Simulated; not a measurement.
# Effective band structure of LiMnO2, part 2 of 2

Wanted: the spectral function A(k,E) of LiMnO2 along the parent's path.

DFT, LDA+U, plane-wave PAW, default files, scalar-relativistic.

So far: Starting point; Unfolding onto the small cell.

In doubt: warnings of the run leave room for a lower electronic state (step 2), so energies may not be the lowest and differences between runs may mislead.

**2. Unfolding onto the small cell (continued)**

The DOS has structure finer than the step of the table below, so its rows give means over 2 eV, whole bins alone (the curve runs from -20.6 to 6.68 eV). Peaks (eV: height): total -17.5: 18.1, -5.6: 7.85, -2.5: 8.45, 3.3: 8.83; O 2p -5.6: 4.65, -4.2: 4.04, -3.3: 5.47, -2.5: 6.96; Mn 3d -4.9: 3.08, 3.0: 5.30, 3.3: 8.05, 4.0: 3.78; Mn 4s -18.3: 0.339, -5.7: 0.198, -3.6: 0.154, 3.5: 0.113; Li 2s -18.7: 0.148, -17.5: 0.486, -5.2: 0.160, -2.8: 0.0841.

* holds the states left over by the projection beside any projected weight of its own, shared among the starred shells. Table of DOS by E, zero at the valence-band maximum; means over each step; 7 of 8 lines; values in states/eV/cell:

| E (eV) | total | O 2p | Mn 3d | Mn 4s | Li 2s | O 2s | Mn 4p* |
| --- | --- | --- | --- | --- | --- | --- | --- |
| -18 | 3.97 | 0.0251 | 0.174 | 0.200 | 0.144 | 3.40 | 0.0158 |
| -16 | 0 | 0 | 0 | 0 | 0 | 0 | 0 |
| -14 | 0 | 0 | 0 | 0 | 0 | 0 | 0 |
| -12 | 0 | 0 | 0 | 0 | 0 | 0 | 0 |
| -10 | 0 | 0 | 0 | 0 | 0 | 0 | 0 |
| -8 | 0.810 | 0.337 | 0.423 | 0.0235 | 0.0123 | 0.00917 | 0.00266 |
| -6 | 4.59 | 2.47 | 1.84 | 0.104 | 0.0750 | 0.0498 | 0.0284 |
| -4 | 5.60 | 3.55 | 1.78 | 0.0722 | 0.0441 | 0.0748 | 0.0445 |
| -2 | 4.41 | 3.44 | 0.804 | 0.0312 | 0.0393 | 0.0303 | 0.0377 |
| 0 | 0.601 | 0.398 | 0.186 | 0.00194 | 0.00121 | 0.00548 | 0.00405 |
| 2 | 2.67 | 0.570 | 1.97 | 0.0242 | 0.0176 | 0.0514 | 0.0197 |
| 4 | 3.33 | 0.481 | 2.68 | 0.0363 | 0.0249 | 0.0666 | 0.0195 |

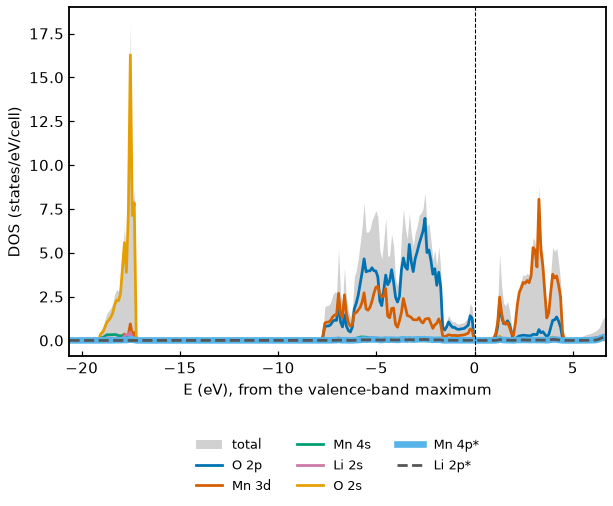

DOS, plotted against E.

Simulated valence spectra by photon energy, shown to 13 eV, since a deeper line would dwarf them at some energies; the 100 % can be that line's tail at the edge; this run's widths, added to any smearing of the DOS itself: Gaussian 0.1 eV, Lorentzian 0.1 eV plus 0.05 an eV of depth. The intensity by binding energy, zero at the valence-band maximum; values in % of the maximum within 13 eV:

| binding energy (eV) | 21.2 eV | 40.8 eV | 600 eV | 1486.7 eV | 5950 eV |
| --- | --- | --- | --- | --- | --- |
| 0 | 7.51 | 8.30 | 7.99 | 7.90 | 6.81 |
| 2 | 67.6 | 69.1 | 54.2 | 53.6 | 48.9 |
| 4 | 59.8 | 66.3 | 64.9 | 65.7 | 66.8 |
| 6 | 47.5 | 56.9 | 65.0 | 65.7 | 71.0 |
| 8 | 5.64 | 7.37 | 9.94 | 10.5 | 12.5 |
| 10 | 0.861 | 1.14 | 2.01 | 2.96 | 6.20 |
| 12 | - | 0.629 | 1.96 | 3.69 | 9.62 |

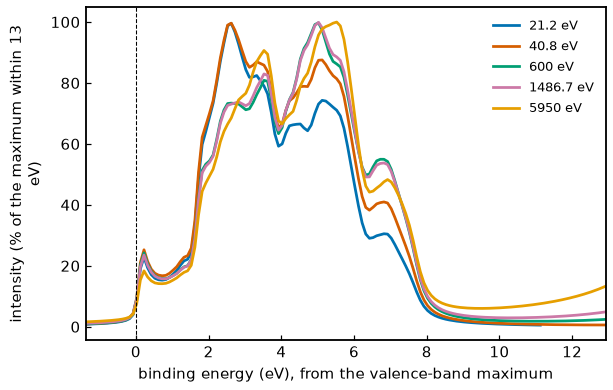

Intensity against binding energy.

Maxima picked by a test of local sharpness, so broad peaks and shoulders can be missing; peaks within 0.45 eV of a curve's cut are left out. Valence peaks, by row:

| photon energy (eV) | binding energy (eV) | height (% of the maximum within 13 eV) | main shell | its share (%) |
| --- | --- | --- | --- | --- |
| 21.2 | 6.848 | 30.59 | O 2p | 65.14 |
| 21.2 | 5.148 | 74.39 | O 2p | 78.03 |
| 21.2 | 4.498 | 66.67 | O 2p | 78.06 |
| 21.2 | 4.298 | 66.29 | O 2p | 81.78 |
| 21.2 | 3.298 | 82.59 | O 2p | 87.88 |
| 21.2 | 2.598 | 100 | O 2p | 91.77 |
| 21.2 | 0.1985 | 23.42 | O 2p | 83.61 |
| 40.8 | 17.6 | 16.2 | O 2s | 78.94 |
| 40.8 | 6.848 | 41 | Mn 3d | 55.98 |
| 40.8 | 5.098 | 87.77 | O 2p | 58.66 |
| 40.8 | 4.548 | 79.09 | O 2p | 57.93 |
| 40.8 | 3.348 | 87.03 | O 2p | 74.19 |
| 40.8 | 2.598 | 100 | O 2p | 82.34 |
| 40.8 | 0.1985 | 25.94 | O 2p | 67.73 |
| 600 | 17.6 | 147.6 | O 2s | 95.45 |
| 600 | 6.798 | 54.97 | Mn 3d | 83.01 |
| 600 | 4.998 | 100 | Mn 3d | 73.65 |
| 600 | 3.548 | 81.38 | Mn 3d | 61.71 |
| 600 | 2.748 | 73.28 | Mn 3d | 48.35 |
| 600 | 2.548 | 73.5 | O 2p | 49.33 |
| 600 | 0.1985 | 24.88 | Mn 3d | 66.17 |
| 1487 | 17.6 | 326.6 | O 2s | 97.26 |
| 1487 | 6.848 | 53.76 | Mn 3d | 78.22 |
| 1487 | 4.998 | 100 | Mn 3d | 68.12 |
| 1487 | 3.548 | 83.43 | Mn 3d | 55.68 |
| 1487 | 2.798 | 73.84 | Mn 3d | 45.22 |
| 1487 | 0.1985 | 24.11 | Mn 3d | 63.15 |
| 5950 | 17.6 | 934.3 | O 2s | 97.03 |
| 5950 | 6.948 | 48.31 | Mn 3d | 47.18 |
| 5950 | 5.498 | 100 | Mn 3d | 30.17 |
| 5950 | 3.548 | 90.97 | Mn 3d | 28.39 |
| 5950 | 0.1985 | 18.68 | Mn 3d | 45.32 |

The intensity has structure finer than the step of the table below, so its rows give means over 2 eV, whole bins alone (the curve runs from -20.6 to 1.38 eV). Peaks (eV: height): Mn L-alpha -4.9: 100.0; O K -2.6: 99.9; O K, E along x -5.1: 81.6, -2.5: 85.3; O K, E along y -2.6: 110; O K, E along z -2.8: 109.

Shapes are the site's partial DOS without matrix elements, which overweights lines from ligand s bands. The intensity by emission energy less the core level's binding energy, zero at the valence-band maximum; means over each step; values in % of the unpolarised maximum:

| emission energy less the core level's binding energy (eV) | Mn L-alpha | O K | O K, E along x | O K, E along y | O K, E along z |
| --- | --- | --- | --- | --- | --- |
| -18 | 5.13 | 0.439 | 0.278 | 0.208 | 0.832 |
| -16 | 1.82 | 0.238 | 0.215 | 0.178 | 0.322 |
| -14 | 0.807 | 0.269 | 0.279 | 0.244 | 0.284 |
| -12 | 1.10 | 0.440 | 0.469 | 0.406 | 0.447 |
| -10 | 2.52 | 0.966 | 1.03 | 0.889 | 0.977 |
| -8 | 23.4 | 8.47 | 8.39 | 8.28 | 8.75 |
| -6 | 76.4 | 44.5 | 53.8 | 36.5 | 43.0 |
| -4 | 76.8 | 70.0 | 73.6 | 59.7 | 76.8 |
| -2 | 38.7 | 64.8 | 51.0 | 83.2 | 60.3 |
| 0 | 10.4 | 9.87 | 4.88 | 19.8 | 4.89 |

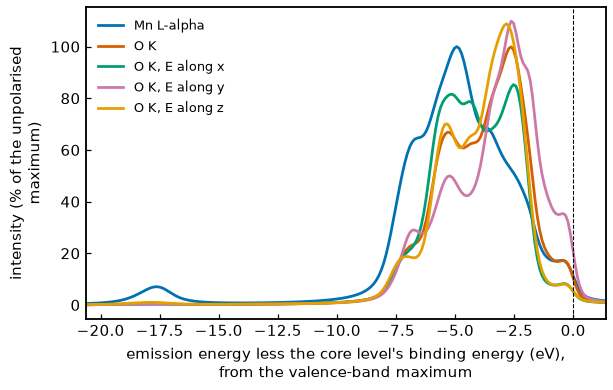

Intensity, plotted against emission energy less the core level's binding energy.

Window up to 6.7 eV. Shell moments, by row:

| element | shell | occupied states an atom | centre of occupied part (eV) | rms width of occupied part (eV) | centre up to the window's top (eV) | rms width up to the window's top (eV) |
| --- | --- | --- | --- | --- | --- | --- |
| Mn | 4s | 0.4392 | -11.16 | 6.825 | -6.814 | 9.298 |
| Mn | 4p* | 0.1331 | -5.465 | 4.751 | -1.784 | 6.271 |
| Mn | 3d | 5.205 | -5.064 | 2.925 | -1.212 | 4.621 |
| O | 2s | 1.793 | -17.12 | 2.904 | -15.95 | 5.654 |
| O | 2p | 5.108 | -3.826 | 1.795 | -3.176 | 2.646 |
| Li | 2s | 0.3194 | -10.82 | 6.791 | -5.544 | 9.441 |
| Li | 2p* | 0.0876 | -3.658 | 1.58 | 0.1725 | 4.491 |

Recipe: projected DOS times atomic cross section and asymmetry factor (linear light, 54.7° from the polarisation), occupied states only, Fermi edge at 300 K, a Lorentzian width of 0.1 eV growing by 0.05 eV per eV of binding energy, and a resolution of 0.1 eV. Curves are cut 10 eV under the photon energy, above any shell that the free atom's threshold puts out of reach, or at the lower edge of the window: 11.2 eV at 21.2 eV, 20.6 eV at 40.8 eV, 20.6 eV at 600 eV, 20.6 eV at 1486.7 eV and 20.6 eV at 5950 eV. A star in tables and legends marks shells that hold the states left over by the projection (0.9 % of the filled ones), a stand-in for orbitals that the files don't project on. Matrix elements of the solid and inelastic losses aren't modelled, nor non-dipole terms, which matter above 3 keV.

How the area divides among the shells (%):

| shell | 21.2 eV | 40.8 eV | 600 eV | 1486.7 eV | 5950 eV |
| --- | --- | --- | --- | --- | --- |
| Mn 4s | 0.0 | 0.1 | 0.9 | 2.3 | 7.9 |
| Mn 3d | 17.3 | 32.5 | 42.1 | 26.4 | 7.0 |
| O 2s | 0.0 | 5.4 | 39.0 | 59.6 | 80.9 |
| O 2p | 82.4 | 61.8 | 17.9 | 11.5 | 4.0 |

States with weight above 0.08 nearest the zero at Γ of the zone, within the window kept, -6.5 to 4.4 eV (levels that the program groups as degenerate share a row):

| E (eV) | weight, total | spin |
| --- | --- | --- |
| -2.16 | 0.46 | up |
| -2.06 | 0.93 | up |
| -2.05 | 0.83 | down |
| -1.96 | 0.93 | down |
| -1.75 | 0.60 | up |
| -1.65 | 0.92 | down |
| -1.63 | 0.22 | up |
| -1.62 | 0.48 | up |
| 1.90 | 0.28 | up |
| 2.06 | 0.57 | down |

States with weight above 0.08 nearest the zero at X of the zone, within the window kept, -6.5 to 4.4 eV (levels that the program groups as degenerate share a row):

| E (eV) | weight, total | spin |
| --- | --- | --- |
| -2.91 | 0.24 | up |
| -2.85 | 0.93 | up |
| -2.81 | 0.83 | down |
| -2.81 | 0.81 | up |
| -2.74 | 0.94 | down |
| -1.72 | 0.11 | up |
| -1.64 | 0.08 | up |
| 1.85 | 0.54 | down |
| 1.92 | 0.28 | up |
| 3.17 | 0.24 | down |

At this lattice the functional leaves a pressure of -4.3 GPa, which narrows the bands against the functional's own equilibrium.

**3. Other settings**

This step: DFT, LDA+U, plane-wave PAW, default files, scalar-relativistic; changed: hamiltonian.hubbard = {"sites": [{"species": "Mn", "l": "d", "u_eff": 1.0}], "double_counting": "amf"}, scf.mixing.algorithm = "broyden", scf.mixing.beta = 0.5, scf.mixing.ndim = 8.

Some settings are changed to see whether the read-outs move.

File input.yaml:

```yaml
crystal:
  lattice:
    - [2.808, 0.0, 0.0]
    - [0.0, 4.574, 0.0]
    - [0.0, 0.0, 5.752]
  atoms:
    - { symbol: Mn, position: [0.5, 0.5, 0.36523], spin: 4.0 }
    - { symbol: Mn, position: [0.0, 0.0, 0.63477], spin: 4.0 }
    - { symbol: O, position: [0.5, 0.0, 0.4007] }
    - { symbol: O, position: [0.0, 0.5, 0.5993] }
    - { symbol: O, position: [0.5, 0.0, 0.8577] }
    - { symbol: O, position: [0.0, 0.5, 0.1423] }
    - { symbol: Li, position: [0.5, 0.5, 0.8839] }
    - { symbol: Li, position: [0.0, 0.0, 0.1161] }
magnetization:
  spin_polarized: true
kpoints:
  mp_grid: { grid: [8, 6, 4] }
scf:
  occupations: { method: fermi_dirac, width: 0.02 }
  n_extra_bands: 10
  mixing: { algorithm: broyden, beta: 0.5, ndim: 8 }
hamiltonian:
  xc: lda
  pseudopotentials: { kind: paw }
  hubbard: { sites: [{ species: Mn, l: d, u_eff: 1.0 }], double_counting: amf }
output:
  forces: true
  stress: true
  eigenstates:
    kpoints:
      - [0.0, 0.0, 0.0]
      - [0.0, 0.271982, 0.0]
      - [0.0, -0.456036, 0.0]
      - [0.0, -0.184054, 0.0]
      - [0.0, 0.087928, 0.0]
      - [-0.001412, 0.087928, 0.241834]
      # [... 12 more points ...]
      - [0.233291, 0.087928, 0.489454]
      - [0.1166455, 0.087928, 0.244727]
    e_range: [-7.0, 6.0]
    unfold: { supercell_matrix: [[-1, 0, 1], [1, -1, 1], [0, 2, 0]] }
```

On the command line:

```bash
$ dft run input.yaml --threads 4 --pin off --max-ram 10240MiB --backend cpu --events-out ev --progress --plain --runs-dir out
```

Numbers of over 12 decimals in the logs are rounded to 6 here.

Output:

```text
[...]
Crystal: 8 atoms, lattice volume = 73.877 Å³
Basis set: ecut = 420 eV, 1437 PW (Γ)
Bands: 40, of which v1, the nominal top of the filled ones, is band 30 counted from 1 (29 counted from 0)
Symmetry: 8 space group operations
[...]
k-points: 60 of 192
[...]
Starting moments: Σ|m| = 8 μB on 2 of 8 sites
[...]
SCF iter   1: F=—  HF=-10319.442787 eV  |F-HF|=—  |Δ(HF+E_count)|=         —  Δρ=2.95e-1 (↑1.13e-1 ↓2.95e-1)  dr2=1.19e2  dr2_m=7.42e0  M=4.584 μB ∫|m|=4.652 μB  β_m=0.50  ethr=3.10e-3  ⟨swp⟩=6.3  Hψ=16914  notcnv=0
[...]
SCF iter  24: F=-10311.351605 eV  HF=-10311.351605 eV  |F-HF|=2.73e-9  |Δ(HF+E_count)|=   8.82e-8  Δρ=4.91e-6 (↑3.81e-6 ↓4.91e-6)  dr2=1.85e-8  dr2_m=7.54e-9  M=7.810 μB ∫|m|=7.831 μB  ethr=1.67e-10  ⟨swp⟩=10.1  Hψ=19543  notcnv=0
SCF 1 converged in 24 iterations: F = -10311.351605 eV  dr2 = 1.85e-8
[...]
this state was not tested for a lower state beside it, because the mixer in use, unlike msr1, does not test its closes by its own steps (another_mixer; see scf.mixing.algorithm and scf.lower_state_search)
NSCF: frozen V_eff on 20 k-points
SCF converged after 24 iterations
Magnetization: 7.8099 μB (33.9050 up, 26.0950 down)
Absolute magnetization: 7.8326 μB (∫|ρ↑−ρ↓|, with the PAW one-centre terms)
[...]
Per-site moments (μB) at R_I (Å): [(3.009913, 0.784346), (3.009913, 0.784346), (0.179211, 0.802408), (0.179211, 0.802408), (0.111732, 0.784346), (0.111732, 0.784346), (0.000465693, 0.843394), (0.000465693, 0.843394)]
Free energy (F): -10311.351605 eV
[...]
Internal energy: -10311.346827 eV  (E = F + TS)
E sigma→0 (E₀):  -10311.349216 eV
Entropy (-TS):   -0.004778 eV (-0.597 meV/atom)
Fermi energy:    10.033362 eV
[...]
DFT+U double counting: amf (around mean field; hamiltonian.hubbard.double_counting)
--- Forces (eV/Å), atoms counted from 1 ---
  atom   1  Mn     0.00000000    -0.00000000    -0.04310290
  atom   2  Mn     0.00000000     0.00000000     0.04310290
  atom   3  O      0.00000000     0.00000000     0.30901225
  atom   4  O      0.00000000    -0.00000000    -0.30901225
  atom   5  O      0.00000000    -0.00000000    -0.34182192
  atom   6  O      0.00000000     0.00000000     0.34182192
  atom   7  Li     0.00000000    -0.00000000    -0.02359168
  atom   8  Li     0.00000000     0.00000000     0.02359168
  max |Σ_I F_I| component: 0.00e0 eV/Å
--- Stress (GPa, compression-positive) ---
      -11.124995       0.000000      -0.000000
        0.000000      -5.689378      -0.000000
       -0.000000      -0.000000     -10.065088
  P = ⅓ Tr σ = -8.9598 GPa (-89.598 kbar)
--- Band table (eV; the first three rows and the last of 120) ---
  k-point 0 ↑: bands = [... 26 lower, 6.9803, 6.9976, 7.1062, 7.4374, 8.0447, 8.3294, 8.5010, 8.5193, ... 6 higher]
  k-point 1 ↑: bands = [... 26 lower, 6.9552, 7.0291, 7.1921, 7.4365, 8.1403, 8.2877, 8.3835, 8.7544, ... 6 higher]
  k-point 2 ↑: bands = [... 26 lower, 6.9561, 7.0118, 7.2633, 7.4356, 8.1933, 8.2137, 8.4556, 8.8530, ... 6 higher]
  k-point 59 ↓: bands = [... 26 lower, 10.3794, 10.3794, 11.0929, 11.0929, 11.2909, 11.2909, 12.6044, 12.6044, ... 6 higher]
Occupation matrices written to <dir>
```

Wall time 7.8 s (4 threads of Intel Xeon 6975P-C (Granite Rapids), shared host); peak memory 0.72 GiB.

This step gave:

```yaml
free_energy: -10311.3516 eV
energy_at_zero_smearing: -10311.3492 eV
smearing_term_ts: 0.004778 eV
fermi_energy: 10.03 eV
magnetization: 7.810 μB
absolute_magnetization: 7.833 μB
site_moments: 3.010, 3.010, 0.1792, 0.1792, 0.1117, 0.1117, 4.66e-4, 4.66e-4 μB
pressure: -8.960 GPa
```

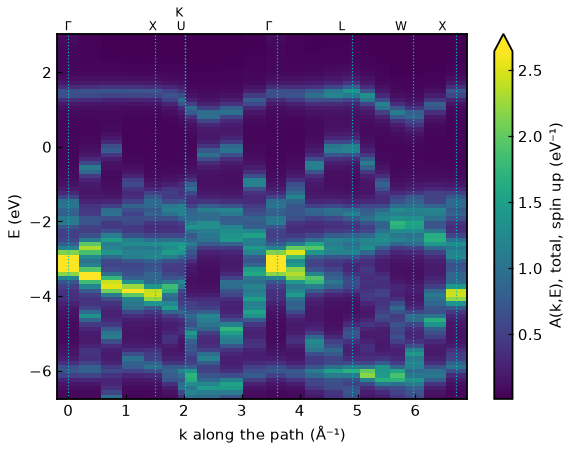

A(k,E), total, spin up over k along the path and E. Zero: Fermi level.

Peaks of A(k,E) at the labelled points: for each region the eleven nearest the zero at most, each over 6 % of that point's highest, and the highest may be left out; weight and spread sum the levels within three half widths or 0.3 eV, so near peaks share levels. Peaks of the spectral function, the first 40 of 64 rows:

| point | weight on | E (eV) | A (1/eV) | weight near the peak | rms spread of levels (eV) |
| --- | --- | --- | --- | --- | --- |
| Γ | total | -5.32 | 0.586 | 0.315 | 0.148 |
| Γ | total | -3.04 | 8.142 | 5.315 | 0.146 |
| Γ | total | -2 | 1.432 | 0.524 | 0.108 |
| Γ | total | -1.54 | 1.206 | 0.927 | 0.224 |
| Γ | total | 0.08 | 1.42 | 1.07 | 0.194 |
| Γ | total | 0.46 | 1.68 | 1.558 | 0.249 |
| Γ | total | 0.66 | 1.621 | 1.051 | 0.129 |
| Γ | total | 1.36 | 1.633 | 0.818 | 0.072 |
| Γ | total | 2.86 | 0.936 | 0.382 | 0.014 |
| X | total | -5.88 | 1.147 | 0.595 | 0.151 |
| X | total | -5.18 | 0.678 | 0.423 | 0.218 |
| X | total | -3.66 | 4.416 | 3.63 | 0.202 |
| X | total | -2.9 | 1.485 | 1.077 | 0.229 |
| X | total | -2.6 | 1.413 | 0.975 | 0.163 |
| X | total | -1.82 | 0.865 | 0.609 | 0.157 |
| X | total | -1.52 | 1.019 | 0.77 | 0.201 |
| X | total | -0.16 | 1.194 | 0.555 | 0.072 |
| X | total | 1.12 | 1.539 | 1.676 | 0.212 |
| X | total | 1.54 | 2.159 | 1.198 | 0.126 |
| X | total | 2.92 | 0.851 | 0.383 | 0.014 |
| U | total | -4.06 | 1.372 | 1.437 | 0.308 |
| U | total | -3.66 | 1.661 | 1.464 | 0.268 |
| U | total | -3.38 | 1.55 | 1.194 | 0.211 |
| U | total | -2.78 | 1.701 | 1.067 | 0.13 |
| U | total | -1.8 | 1.195 | 0.804 | 0.118 |
| U | total | -1.62 | 1.274 | 0.804 | 0.118 |
| U | total | -1.1 | 0.467 | 0.136 | 0 |
| U | total | 0.16 | 1.201 | 0.583 | 0.102 |
| U | total | 1.24 | 2.012 | 1.83 | 0.226 |
| U | total | 1.46 | 1.768 | 1.767 | 0.209 |
| U | total | 2.72 | 1.009 | 0.485 | 0.053 |
| K | total | -5.5 | 2.501 | 1.763 | 0.228 |
| K | total | -5.02 | 1.819 | 1.14 | 0.204 |
| K | total | -4.22 | 2.151 | 1.617 | 0.226 |
| K | total | -2.6 | 1.162 | 0.699 | 0.214 |
| K | total | -2.14 | 1.409 | 0.931 | 0.19 |
| K | total | -1.76 | 0.927 | 0.931 | 0.19 |
| K | total | -1.1 | 0.995 | 0.429 | 0.03 |
| K | total | 0.42 | 1.135 | 0.554 | 0.153 |
| K | total | 1.02 | 2.235 | 1.431 | 0.142 |

Levels are drawn here with a half width of 0.15 eV, so heights of A(k,E) don't compare between steps with other widths.

**4. Outcome**

```json
{"least gap of the main run, on its meshes and path": "0.88 eV", "valence top among the solved points": "-0.06 eV, weight 0.43 at (0.02, 0.48, 0.01) of the small cell's zone", "conduction bottom among the solved points": "0.96 eV, weight 0.41 at (0.80, 0.74, 0.03) of the small cell's zone", "weight of the stored levels near the edges (6 eV each way at most) held by levels of under half a state": "67 %, in 31.4 levels a point", "strongest listed peak within 13 eV of the zero, at 1486.7 eV": "5.0 eV binding, mostly Mn 3d", "strongest listed peak within 13 eV of the zero, at 21.2 eV": "2.6 eV binding, mostly O 2p", "Mn 3d centre of the filled part": "-5.06 eV (5.2 states an atom)"}
```

In LiMnO2, 13 % of the unfolded weight of the stored levels near the edges (6 eV each way at most) lies in levels of weight 0.8 or more, which follow one band of the small cell, and 67 % in levels under 0.5 (counting the strongest levels, 40 or so a point); close or degenerate levels can share a band's weight without a visible splitting, and the cell has a gap of 0.88 eV. At 21.2 eV the valence spectrum has its highest listed peaks within 10.8 eV at 2.6 eV (O 2p), 3.3 eV (O 2p), 4.3 eV (O 2p), 4.5 eV (O 2p) and 5.1 eV (O 2p). At 1486.7 eV the valence spectrum has its highest listed peaks within 13 eV at 2.8 eV (mixed, Mn 3d leading), 3.5 eV (Mn 3d), 5.0 eV (Mn 3d) and 6.8 eV (Mn 3d), and the deeper O 2s line at 17.6 eV is higher still. The shell named is the one with most of the intensity, cross sections included, not always the one with most states there. In the main run, from 1486.7 eV towards hard X-rays the O 2s share grows by 21 points, as its cross section falls more slowly with photon energy than those of the shells it gains on. The state is magnetic, reached from one typed start; no other magnetic start was tried. The metal moments are parallel here, while many such compounds order antiferromagnetically, which changes gaps and band edges. Semilocal Kohn–Sham gaps are too small. The small cell is a construct: the lattice that results if the sites told apart by the superstructure are taken as alike. No such crystal need exist. Point labels of the unfolded spectra are those of the small cell's ideal zone; band tables of other cells use their own zones, and a strained cell shifts the points a little. In an ordered cell, fractional weights come from the new period, which folds the small cell's bands onto each other and mixes them.

[Logs are printed without paths, hosts, clocks, repeated set-up lines and the standing remarks that a program may print on its own settings, such as how far it seeks lower states.]

[Hosts, paths, dates, database ids (printed as entryN), source tags and the programs' standing remarks are cut or masked in the printed files.]

[Maps of the electrostatic potential energy from the program leave out the sawtooth potential of an applied field or a dipole correction, so their vacuum need not be flat; work functions include it.]
